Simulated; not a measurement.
In doubt: masses and optical values from hybrid runs of this build are listed as unsure (in some of the runs), which bears on the screening that GW takes from such a start.

The crystal is GaS (P6_3/mmc).

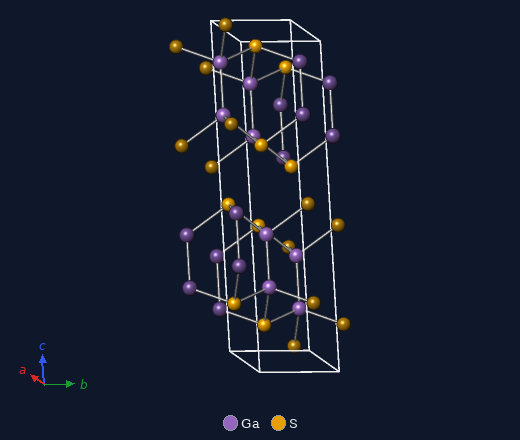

The structure (gallium purple, sulfur orange). 2×1×1 cells are drawn. Some periodic images of atoms are drawn too.

```
Ga S
1.0
     3.58500    0.00000    0.00000
    -1.79250    3.10470    0.00000
     0.00000    0.00000   15.50000
Ga S
4 4
Cartesian
  0.0000 2.0698 2.6350
  1.7925 1.0349 10.3850
  0.0000 2.0698 5.1150
  1.7925 1.0349 12.8650
  0.0000 2.0698 9.3000
  1.7925 1.0349 1.5500
  0.0000 2.0698 13.9500
  1.7925 1.0349 6.2000
```

The cell and positions come from the Crystallography Open Database and are kept as given unless a step says otherwise. PAW set soft_2, made with PBE.

Gaps computed with an electronic-structure code without a self-energy: HSE06 2.28 eV, PBE0 2.96 eV and LDA 1.40 eV.

Question: Estimate the G0W0@HSE06 gap with 6×6×2 mesh, 1278 empty bands, screening to 220 eV, default PAW files.

About 2.80 eV: on its mesh the run moves the gap from 2.28 eV by +0.53 eV. Among the scalar-relativistic levels given, PBE0 is nearest (+0.16 eV). Bands and cutoff are finite, so the gap is not at the basis limit. The miss can reach some tenths of an eV and take either sign; the mesh is an error of its own. The many-body steps are scalar-relativistic: spin-orbit coupling is not in them.

Wall times in the study that this comes from, which may hold more runs than are used here (GaS, 8 atoms, cutoff 420 eV), all on 1 × NVIDIA H100 80GB HBM3 (shared by up to 3 runs) with 3 threads of AMD EPYC 7R13 (Zen 3), shared host:

| run | level | k-mesh | empty bands | screening cutoff | frequencies | wall time |
| --- | --- | --- | --- | --- | --- | --- |
| SCF and bands | HSE06 | 6×6×2 | – | – | – | 30 s |
| G0W0 | HSE06 | 6×6×2 | 1278 | 220 eV | contour deformation | 6.4 min |
| SCF and bands | PBE0 | 6×6×2 | – | – | – | 26 s |
| SCF and bands | LDA | 12×12×2 | – | – | – | 10 s |

[Paths, hosts, dates, memory and timing lines, banners, echoed tables and standing remarks are left out of the program output.]

[Logs are printed without paths, hosts, clocks, repeated set-up lines and the standing remarks that a program may print on its own settings, such as how far it seeks lower states.]

[Runs of the session that timed out or met a known fault of the program may be left out.]

[Cells called generated may have been cut or substituted from an entry of the Crystallography Open Database or the Materials Project.]

[Hosts, paths, dates, database ids (printed as entryN), source tags and the programs' standing remarks are cut or masked in the printed files.]
